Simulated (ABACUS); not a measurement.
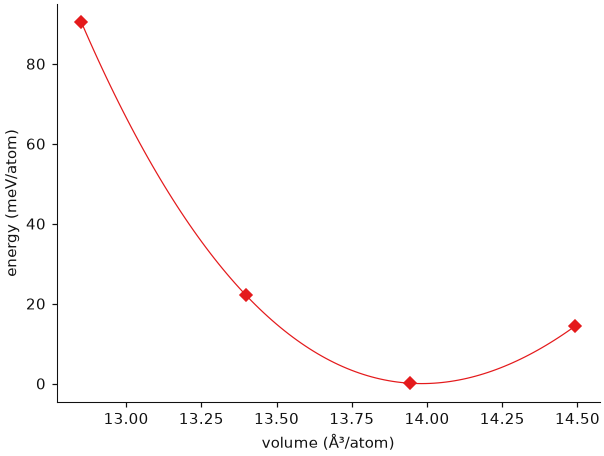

The figure shows the energy against volume.

Computed with ABACUS 3.10.1: DFT in plane waves or numerical atomic orbitals with pseudopotentials, no spin polarisation; energies at scaled volumes of the given cell, shape and fractions fixed, counted from the fit's minimum, third-order Birch-Murnaghan fit. Level: M06-L.

### For which of these solids was it computed?
A. SrO, Fm-3m (No. 225)
B. LiF, Fm-3m (No. 225)
C. Rh, Fm-3m (No. 225)

C, Rh: energy from 0.08 meV/atom to 90.40 meV/atom, V0 13.98 Å³/atom, B0 266 GPa. The others give: SrO, energy from 1.03 meV/atom to 50.38 meV/atom, V0 17.48 Å³/atom, B0 93.8 GPa; LiF, energy from 0.53 meV/atom to 16.39 meV/atom, V0 7.873 Å³/atom, B0 77.7 GPa.

For Rh, limits of the calculation: coarse k mesh.

Run times: 14 of the runs behind this (M06-L equation of state) took 8 to 60 s of wall time each (median 9.9 s), on 4 MPI ranks of various AMD EPYC and Intel Xeon processors. The hosts were shared with other jobs, which can slow a run.
